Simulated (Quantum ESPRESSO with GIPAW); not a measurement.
# NMR shielding of CdS under strain

Hawleyite (CdS), cubic, space group F4̄3m (No. 216). GIPAW with PBEsol, as programmed for Quantum ESPRESSO, gave the shielding tensors, with the atoms kept at their places relative to the cell. The cell was strained equally along all axes, from −2.0 to 2.0 %. Lines are parabolas through the points.

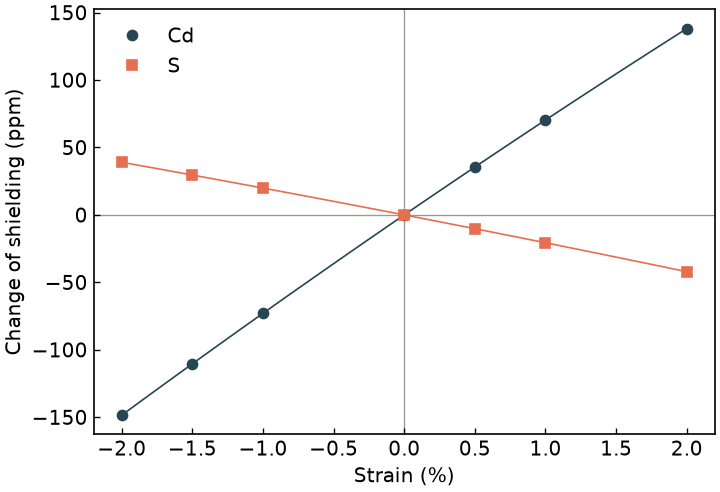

Cd moves more, by 71.6 ppm for 1 % of strain near zero. Its mean bond grows from 2.475 to 2.576 Å over the series, so a bond longer by 0.01 Å goes with 28.43 ppm of shielding. More shielding means a lower shift, so its line moves to the right in the spectrum as the crystal is stretched. S moves the other way. Zero strain is the given cell, which needn't be this functional's own rest cell. NMR of CdS has been measured on another structure (P6₃mc).

Values given without a source come from calculations.

Measured cost of this study's runs, whether or not they are used above (PBEsol, CdS, 2 atoms, k-mesh 13×13×13, cutoff 55 Ry), all on 4 MPI ranks of Arm Neoverse N1, shared host:

| program | run | runs | wall time |
| --- | --- | --- | --- |
| Quantum ESPRESSO's pw.x | SCF | 7 | 47 to 59 s each |
| Quantum ESPRESSO's gipaw.x | NMR shieldings | 7 | 7.5 to 7.9 min each |

Each time is that of one step. Some steps read the files of earlier runs, which need not all be listed here.

[This study's Quantum ESPRESSO runs used a patched development version (8.0dev).]
